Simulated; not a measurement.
# How fast a defect catches an electron: V_H in MgH₂

An H vacancy (V_H) in MgH₂ (P4₂/mnm), in a supercell of 96 atoms. It takes up an electron and goes from charge +1 to 0, without light: the energy goes into the lattice (PBEsol curves).

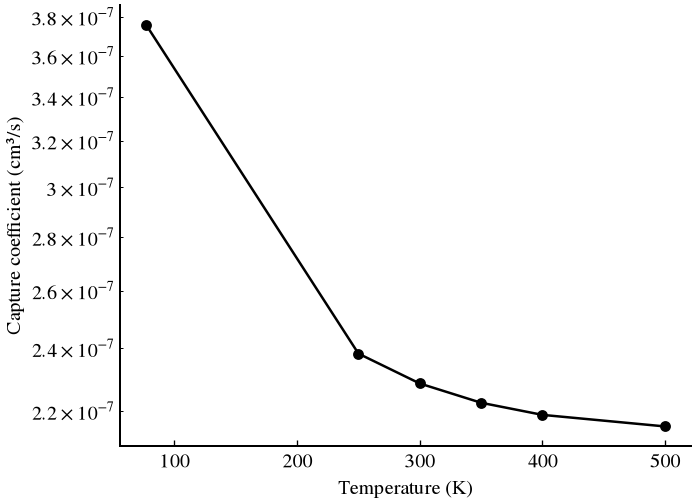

At 300 K the coefficient is 2.3 × 10⁻⁷ cm³/s. With 1 × 10¹⁷ such defects per cm³ a free electron would last about 4.4 × 10⁻¹¹ s if nothing else caught it; capture with light isn't counted. From 77 to 500 K it changes by a factor of 1.7, downwards. The rate allows for one effective coordinate of the defect and for a long-range polar vibration of the host, which can carry much of it. In PBEsol each capture sets 1.08 eV free, which goes into vibrations; as the gap is too small there, the true figure may well be larger. Such rates depend exponentially on the curves, so errors of a power of ten or more are common, and a semilocal functional misplaces the level.

Unless a measurement is named, the values are calculated.

Measured cost of this study's runs, whether or not they are used above, all on 4 threads of Intel Xeon 6975P-C (Granite Rapids), shared host:

| run | level | formula | atoms | charge | k-mesh | cutoff | runs | wall time |
| --- | --- | --- | --- | --- | --- | --- | --- | --- |
| relaxation of atoms | PBEsol | Mg32H63 | 95 | +1 | 1×1×1 | 420 eV | 1 | 11 s |
| relaxation of atoms | PBEsol, spin-polarised | Mg32H63 | 95 | 0 | 1×1×1 | 420 eV | 1 | 20 s |
| relaxation of atoms | PBEsol | MgH2 | 48 | 0 | 1×1×2 | 420 eV | 1 | 2.1 s |
| SCF, from a saved state | PBEsol | Mg32H63 | 95 | +1 | 1×1×1 | 420 eV | 10 | 2 to 4.3 s each |
| SCF, from a saved state | PBEsol, spin-polarised | Mg32H63 | 95 | 0 | 1×1×1 | 420 eV | 10 | 3.7 to 11 s each |
| SCF and fields at the nuclei, from a saved state | PBEsol, spin-polarised | Mg32H63 | 95 | 0 | 1×1×1 | 420 eV | 1 | 9.8 s |
| SCF | PBEsol | MgH2 | 48 | 0 | 1×1×2 | 420 eV | 1 | 1.6 s |
| SCF and bands | PBEsol | MgH2 | 6 | 0 | 6×6×9 | 420 eV | 2 | 1.4 to 1.5 s each |
| SCF | PBEsol, spin-polarised | Mg32H63 | 95 | 0 | 1×1×1 | 820 eV | 1 | 22 s |
| SCF, from a saved state | PBEsol, spin-polarised | Mg32H63 | 95 | 0 | 1×1×1 | 820 eV | 4 | 22 to 24 s each |
| SCF and states at listed k-points, from a saved state | PBEsol | MgH2 | 6 | 0 | 6×6×9 | 420 eV | 1 | 0.39 s |
| capture-carriers (post-processing) | PBEsol | Mg32H63 | 95 | 0 | – | – | 1 | 0.3 s |

Each time is that of one step. Some steps read the files of earlier runs, which need not all be listed here.
